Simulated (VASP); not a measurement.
# Lattice of CaCo2As2 across functionals and dispersion corrections, part 3 of 7

Aim: relax CaCo2As2 at several levels and hold each cell against experiment. The start is a computed cell from the Materials Project.

VASP 6.6.1, plane waves and PAW; the level of theory is named at each step.

So far. Step 3 (Magnetic order: antiferromagnetic within the cell): The energy lies +9.8 meV an atom from the first pattern. The moments fall under 0.1 μB, and the mesh shows no gap. Step 4 (Magnetic order: antiferromagnetic, q = (0, 0, 1/2)): The energy lies +9.2 meV an atom from the first pattern. The run ends antiferromagnetic with a largest moment of 0.30 μB, and the mesh shows no gap.

## 5. Magnetic order: antiferromagnetic, q = (1/2, 1/2, 1/2)

Level of this step: LDA, spin-polarised from an antiferromagnetic start; plane waves and PAW (Ca_sv, Co, As) (VASP).

Next, a pattern with opposite moments, which needs a doubled cell; q is given in the reciprocal vectors of the primitive cell.

The input, INCAR:

```
SYSTEM = CaCo2As2
PREC = Accurate
ENCUT = 400
EDIFF = 1E-06
NELM = 100
ISMEAR = -1
SIGMA = 0.05
LREAL = .FALSE.
ALGO = Normal
GGA = CA
NBANDS = 53
ISPIN = 2
MAGMOM = 0 0 2 -2 2 -2 0 0 0 0
LASPH = .TRUE.
LMAXMIX = 4
LORBIT = 11
LWAVE = .FALSE.
LCHARG = .FALSE.
KPAR = 8
ISIF = 2
```

The input, POSCAR:

```
CaCo2As2
1.0
   -4.0087228188      4.0087228188     10.0940168002
    0.0000000000      0.0000000000     10.0940168002
    0.0000000000      4.0087228188      0.0000000000
Ca Co As
2 4 4
Direct
    0.0000000000      0.0000000000      0.0000000000
    0.5000000000      0.0000000000      0.0000000000
    0.0000000000      0.2500000000      0.5000000000
    0.5000000000      0.2500000000      0.5000000000
    0.5000000000      0.7500000000      0.5000000000
    0.0000000000      0.7500000000      0.5000000000
    0.0000000000      0.3634838400      0.0000000000
    0.5000000000      0.3634838400      0.0000000000
    0.0000000000      0.6365161600      0.0000000000
    0.5000000000      0.6365161600      0.0000000000
```

The input, KPOINTS:

```
Automatic mesh
0
Gamma
8 8 8
0 0 0
```

PAW data sets: Ca_sv, Co and As (PBE family, release 64).

Run with:

```sh
> mpirun -np 8 vasp_std
```

Log:

```text
[... set-up lines as in an earlier step ...]
 entering main loop
       N       E                     dE             d eps       ncg     rms          rms(c)
DAV:   1     0.591143151261E+03    0.59114E+03   -0.27646E+04 15900   0.124E+03
DAV:   2    -0.152000789940E+02   -0.60634E+03   -0.58216E+03 15970   0.352E+02
DAV:   3    -0.670101182189E+02   -0.51810E+02   -0.49204E+02 20355   0.115E+02
DAV:   4    -0.705086357082E+02   -0.34985E+01   -0.34443E+01 26624   0.245E+01
DAV:   5    -0.706792822959E+02   -0.17065E+00   -0.17023E+00 26425   0.450E+00    0.260E+01
DAV:   6    -0.875159607358E+02   -0.16837E+02   -0.16107E+02 21747   0.113E+02    0.427E+01
DAV:   7    -0.649313146937E+02    0.22585E+02   -0.61274E+01 19955   0.858E+01    0.680E+00
DAV:   8    -0.658470030872E+02   -0.91569E+00   -0.13157E+01 24104   0.163E+01    0.555E+00
DAV:   9    -0.656855810755E+02    0.16142E+00   -0.12333E+00 25962   0.876E+00    0.149E+00
DAV:  10    -0.657134350941E+02   -0.27854E-01   -0.11462E-01 24987   0.184E+00    0.778E-01
DAV:  11    -0.657190141563E+02   -0.55791E-02   -0.18254E-02 21097   0.102E+00    0.324E-01
DAV:  12    -0.657203431749E+02   -0.13290E-02   -0.23948E-03 25208   0.232E-01    0.149E-01
DAV:  13    -0.657202779489E+02    0.65226E-04   -0.71064E-04 24105   0.130E-01    0.636E-02
DAV:  14    -0.657202834721E+02   -0.55233E-05   -0.74253E-05 23000   0.473E-02    0.228E-02
DAV:  15    -0.657202828124E+02    0.65976E-06   -0.70479E-06 21214   0.172E-02
   1 F= -.65720283E+02 E0= -.65693453E+02  d E =-.536602E-01  mag=     0.0000
```

Wall time 7.6 min (8 MPI ranks of Intel Xeon Platinum 8375C at 2.90GHz (Ice Lake), shared host); peak memory 6.4 GiB; 60 min of CPU time.

Parts of OUTCAR (step 5):

```text
   k-points           NKPTS =     75   k-points in BZ     NKDIM =     75   number of bands    NBANDS=     53

   ENCUT  =  400.0 eV  29.40 Ry    5.42 a.u.  18.88 16.46  6.54*2*pi/ulx,y,z

   NELECT =      76.0000    total number of electrons

 E-fermi :   6.9670

 spin component 1
 k-point     1 :       0.0000    0.0000    0.0000
  band No.  band energies     occupation
    ...
     32       5.9752      1.00000
     33       6.1587      1.00000
     34       6.1641      1.00000
     35       6.3485      1.00000
     36       6.3485      1.00000
     37       6.9861      0.40602
     38       7.1895      0.01156
     39       7.5875      0.00000
     40       7.8288      0.00000
     41       8.2956      0.00000
    ...

 k-point     2 :       0.1250    0.0000    0.0000
  band No.  band energies     occupation
    ...
     32       5.7816      1.00000
     33       6.0733      1.00000
     34       6.1530      1.00000
     35       6.2374      1.00000
     36       6.4135      0.99998
     37       7.0930      0.07452
     38       7.1970      0.00995
     39       7.3805      0.00026
     40       7.7362      0.00000
     41       8.2444      0.00000
    ...

  Total       -6.9429380     -6.9429380     -4.3946953      0.0000000      0.0000000      0.0000000
  in kB      -68.5768903    -68.5768903    -43.4073497      0.0000000      0.0000000      0.0000000
  external PRESSURE =     -60.1870435 kB  Pullay stress =       0.0000000 kB

 POSITION                                       TOTAL-FORCE (eV/Angst)
 -----------------------------------------------------------------------------------
      0.00000      0.00000      0.00000         0.000000     -0.000000      0.000000
     -2.00436      2.00436      5.04701         0.000000     -0.000000      0.000000
      0.00000      2.00436      2.52350         0.000000     -0.000000      0.000000
     -2.00436      4.00872      7.57051        -0.000000     -0.000000      0.000000
     -2.00436      4.00872     12.61752        -0.000000     -0.000000      0.000000
      0.00000      2.00436      7.57051         0.000000      0.000000      0.000000
      0.00000      0.00000      3.66901         0.000000      0.000000     -0.030889
     -2.00436      2.00436      8.71602         0.000000      0.000000     -0.030889
      0.00000      0.00000      6.42500        -0.000000      0.000000      0.030889
     -2.00436      2.00436     11.47201        -0.000000      0.000000      0.030889
 -----------------------------------------------------------------------------------
    total drift:                                0.000000      0.000000      0.000000

  FREE ENERGIE OF THE ION-ELECTRON SYSTEM (eV)
  ---------------------------------------------------
  free  energy   TOTEN  =       -65.7202828124 eV

  energy  without entropy=      -65.6666226320  energy(sigma->0) =      -65.69345272

 magnetization (x)
# of ion       s       p       d       tot
------------------------------------------
    1        0.000   0.000   0.000   0.000
    2        0.000   0.000   0.000   0.000
    3        0.009   0.003   0.543   0.556
    4       -0.009  -0.003  -0.543  -0.556
    5        0.009   0.003   0.543   0.556
    6       -0.009  -0.003  -0.543  -0.556
    7        0.003   0.006  -0.003   0.006
    8       -0.003  -0.006   0.003  -0.006
    9       -0.003  -0.006   0.003  -0.006
   10        0.003   0.006  -0.003   0.006
--------------------------------------------------
tot          0.000   0.000  -0.000  -0.000

[... 1 part as in an earlier step ...]

[... 14 further parts left out ...]
```

At this level the cell is under a tension of 6.0 GPa, so at these settings it is away from equilibrium.

Numbers from this step:

```
SCF cycles              : 15
irreducible k-points    : 75
symmetry operations     : 16
free energy (TOTEN)     : -65.7203 eV
energy at zero smearing : -65.6935 eV
Fermi energy            : 6.967 eV
pressure                : -6.019 GPa
```

Spin moment in the PAW sphere by atom:

```
atom  spin moment in the PAW sphere (μB)
 Ca1                               0.000
 Ca2                               0.000
 Co3                               0.556
 Co4                              -0.556
 Co5                               0.556
 Co6                              -0.556
 As7                               0.006
 As8                              -0.006
 As9                              -0.006
As10                               0.006
```

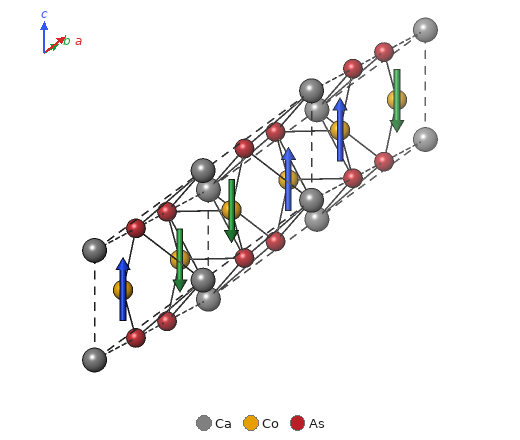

Spin moment in the PAW sphere as arrows, the longest 0.556 μB. Up and down stand for the sign. Arrows give size and sign along the axis of quantisation, drawn up and down the page. The two directions have two colours. Bonds to atoms that aren't drawn are left out. Some periodic images of atoms are drawn too.

The energy lies +0.8 meV an atom from the first pattern. The run ends antiferromagnetic with a largest moment of 0.56 μB, and the mesh shows no gap.

## 6. Magnetic order: antiferromagnetic, q = (1/2, 0, 0)

Next, a pattern with opposite moments, which needs a doubled cell; q is given in the reciprocal vectors of the primitive cell.

INCAR is that of step 5.

The input, POSCAR:

```
CaCo2As2
1.0
   -4.0087228188      4.0087228188     10.0940168002
    2.0043614094     -2.0043614094      5.0470084001
    2.0043614094      2.0043614094     -5.0470084001
Ca Co As
2 4 4
Direct
    0.0000000000      0.0000000000      0.0000000000
    0.5000000000      0.0000000000      0.0000000000
    0.3750000000      0.2500000000      0.5000000000
    0.8750000000      0.2500000000      0.5000000000
    0.1250000000      0.7500000000      0.5000000000
    0.6250000000      0.7500000000      0.5000000000
    0.1817419200      0.3634838400      0.0000000000
    0.6817419200      0.3634838400      0.0000000000
    0.3182580800      0.6365161600      0.0000000000
    0.8182580800      0.6365161600      0.0000000000
```

KPOINTS is that of step 5.

Run with:

```sh
> mpirun -np 8 vasp_std
```

Log:

```text
[... set-up lines as in an earlier step ...]
 entering main loop
       N       E                     dE             d eps       ncg     rms          rms(c)
DAV:   1     0.590080466886E+03    0.59008E+03   -0.27618E+04 31800   0.125E+03
DAV:   2    -0.153993766013E+02   -0.60548E+03   -0.58136E+03 31920   0.352E+02
DAV:   3    -0.671742130439E+02   -0.51775E+02   -0.49027E+02 41392   0.115E+02
DAV:   4    -0.706707919517E+02   -0.34966E+01   -0.34429E+01 53390   0.246E+01
DAV:   5    -0.708428258331E+02   -0.17203E+00   -0.17159E+00 53022   0.450E+00    0.268E+01
DAV:   6    -0.915801727612E+02   -0.20737E+02   -0.18732E+02 42621   0.122E+02    0.458E+01
DAV:   7    -0.651135834741E+02    0.26467E+02   -0.65437E+01 39373   0.907E+01    0.787E+00
DAV:   8    -0.658194804869E+02   -0.70590E+00   -0.16935E+01 48032   0.194E+01    0.552E+00
DAV:   9    -0.656331669820E+02    0.18631E+00   -0.16700E+00 52678   0.980E+00    0.144E+00
DAV:  10    -0.656450720667E+02   -0.11905E-01   -0.12660E-01 45267   0.181E+00    0.814E-01
DAV:  11    -0.656471014106E+02   -0.20293E-02   -0.16441E-02 54475   0.723E-01    0.469E-01
DAV:  12    -0.656503554954E+02   -0.32541E-02   -0.16707E-02 51312   0.106E+00    0.260E-01
DAV:  13    -0.656517699586E+02   -0.14145E-02   -0.96831E-03 51675   0.644E-01    0.154E-01
DAV:  14    -0.656524689493E+02   -0.69899E-03   -0.66549E-03 47928   0.547E-01    0.125E-01
DAV:  15    -0.656528891828E+02   -0.42023E-03   -0.74285E-03 47659   0.588E-01    0.856E-02
DAV:  16    -0.656529783440E+02   -0.89161E-04   -0.15262E-03 50728   0.240E-01    0.463E-02
DAV:  17    -0.656530157996E+02   -0.37456E-04   -0.12299E-03 50480   0.225E-01    0.213E-02
DAV:  18    -0.656530192756E+02   -0.34760E-05   -0.54471E-05 35472   0.429E-02    0.103E-02
DAV:  19    -0.656530208192E+02   -0.15436E-05   -0.51036E-05 42144   0.472E-02    0.335E-03
DAV:  20    -0.656530210428E+02   -0.22358E-06   -0.62694E-06 31080   0.144E-02
   1 F= -.65653021E+02 E0= -.65601143E+02  d E =-.103756E+00  mag=     0.0000
```

The job ended after 15 min (8 MPI ranks; peak memory 9.9 GiB; 2 h of CPU time).

Parts of OUTCAR (step 6):

```text
   k-points           NKPTS =    150   k-points in BZ     NKDIM =    150   number of bands    NBANDS=     53

   ENCUT  =  400.0 eV  29.40 Ry    5.42 a.u.  18.88  9.44  9.44*2*pi/ulx,y,z

   NELECT =      76.0000    total number of electrons

 E-fermi :   6.9701

 spin component 1
 k-point     1 :       0.0000    0.0000    0.0000
  band No.  band energies     occupation
    ...
     33       6.0144      1.00000
     34       6.0254      1.00000
     35       6.1322      1.00000
     36       6.1339      1.00000
     37       6.6600      0.99798
     38       7.2452      0.00406
     39       7.5734      0.00001
     40       7.9225      0.00000
     41       8.1631      0.00000
     42       8.4837      0.00000
    ...

 k-point     2 :       0.1250    0.0000   -0.0000
  band No.  band energies     occupation
    ...
     33       6.0044      1.00000
     34       6.0164      1.00000
     35       6.0995      1.00000
     36       6.1086      1.00000
     37       6.7047      0.99507
     38       7.2521      0.00354
     39       7.4596      0.00006
     40       7.5841      0.00000
     41       8.4314      0.00000
     42       8.4704      0.00000
    ...

  Total       -7.2327634     -7.2926045     -4.6340887      0.0000000     -0.0047157      0.0000000
  in kB      -71.4395587    -72.0306223    -45.7718902      0.0000000     -0.0465781      0.0000000
  external PRESSURE =     -63.0806904 kB  Pullay stress =       0.0000000 kB

 POSITION                                       TOTAL-FORCE (eV/Angst)
 -----------------------------------------------------------------------------------
      0.00000      0.00000      0.00000         0.000000      0.000000     -0.000000
     -2.00436      2.00436      5.04701         0.000000      0.000000     -0.000000
     -0.00000      2.00436      2.52350        -0.000000     -0.000499      0.007097
     -2.00436      4.00872      7.57051        -0.000000     -0.000499      0.007097
      2.00436     -0.00000      2.52350         0.000000      0.000499     -0.007097
      0.00000      2.00436      7.57051         0.000000      0.000499     -0.007097
      0.00000      0.00000      3.66901        -0.000000      0.000099     -0.120443
     -2.00436      2.00436      8.71602        -0.000000      0.000099     -0.120443
      0.00000      0.00000      6.42500         0.000000     -0.000099      0.120443
     -2.00436      2.00436     11.47201         0.000000     -0.000099      0.120443
 -----------------------------------------------------------------------------------
    total drift:                                0.000000     -0.000000      0.000000

  FREE ENERGIE OF THE ION-ELECTRON SYSTEM (eV)
  ---------------------------------------------------
  free  energy   TOTEN  =       -65.6530210428 eV

  energy  without entropy=      -65.5492645459  energy(sigma->0) =      -65.60114279

 magnetization (x)
# of ion       s       p       d       tot
------------------------------------------
    1        0.000   0.000   0.000   0.000
    2        0.000   0.000   0.000   0.000
    3       -0.000  -0.000   0.000   0.000
    4        0.000   0.000  -0.000  -0.000
    5       -0.000  -0.000   0.000   0.000
    6        0.000   0.000  -0.000  -0.000
    7        0.000   0.000  -0.000   0.000
    8       -0.000  -0.000   0.000  -0.000
    9        0.000   0.000  -0.000   0.000
   10       -0.000  -0.000   0.000  -0.000
--------------------------------------------------
tot          0.000   0.000   0.000   0.000

[... 15 further parts left out ...]
```

This step gave:

| Item | Value |
| --- | --- |
| SCF cycles | 20 |
| irreducible k-points | 150 |
| symmetry operations | 4 |
| free energy (TOTEN) | -65.6530 eV |
| energy at zero smearing | -65.6011 eV |
| Fermi energy | 6.970 eV |
| pressure | -6.308 GPa |

The spin moment in the PAW sphere vanishes on all atoms.

Force by atom:

```
atom  x (eV/Å)  y (eV/Å)  z (eV/Å)   size
 Ca1     0.000     0.000     0.000  0.000
 Ca2     0.000     0.000     0.000  0.000
 Co3     0.000     0.000     0.007  0.007
 Co4     0.000     0.000     0.007  0.007
 Co5     0.000     0.000    -0.007  0.007
 Co6     0.000     0.000    -0.007  0.007
 As7     0.000     0.000    -0.120  0.120
 As8     0.000     0.000    -0.120  0.120
 As9     0.000     0.000     0.120  0.120
As10     0.000     0.000     0.120  0.120
```

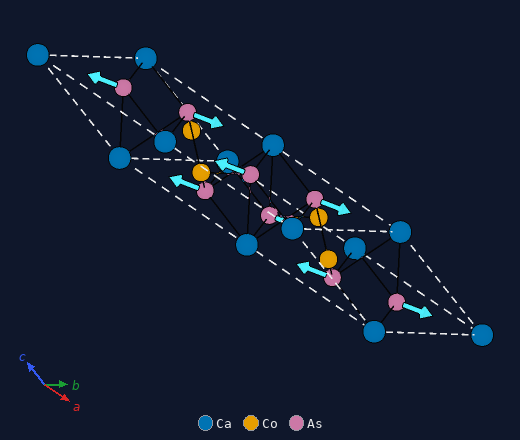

Force as arrows, the longest 0.120 eV/Å. Bonds to atoms that aren't drawn are left out. Some periodic images of atoms are drawn too.

The energy lies +10.0 meV an atom from the first pattern. The moments fall under 0.1 μB, and the mesh shows no gap.

## 7. The orders side by side

This step: collinear orders at LDA; plane waves and PAW (VASP 6.6.1).

Derived from the runs above.

Patterns, by row:

```
                                 start  atoms  energy less that of the first (meV/atom)  largest site moment (μB)          end state
                         ferromagnetic      5                                         0                      0.58      ferromagnetic
     antiferromagnetic within the cell      5                                       9.8                         0       non-magnetic
    antiferromagnetic, q = (0, 0, 1/2)     10                                       9.2                       0.3  antiferromagnetic
antiferromagnetic, q = (1/2, 1/2, 1/2)     10                                       0.8                      0.56  antiferromagnetic
    antiferromagnetic, q = (1/2, 0, 0)     10                                        10                         0       non-magnetic
```

The session goes on in the lowest magnetic state found: ferromagnetic. The next one lies 0.8 meV an atom higher. Differences this small don't decide the order on unrelaxed cells.

(Part 3 of 7 ends here.)

[Lines on the potential files, build, host, timing and source positions are cut from VASP's logs without a mark.]

[Logs are printed without paths, hosts, clocks, repeated set-up lines and the standing remarks that a program may print on its own settings, such as how far it seeks lower states.]

[Hosts, paths, dates, database ids (printed as entryN), source tags and the programs' standing remarks are cut or masked in the printed files.]

[A measured line is paired with the nearest computed mode of its activity, which favours agreement.]

[In band tables of VASP the shares of atoms and orbitals are scaled to a sum of 1 inside the atoms' spheres.]
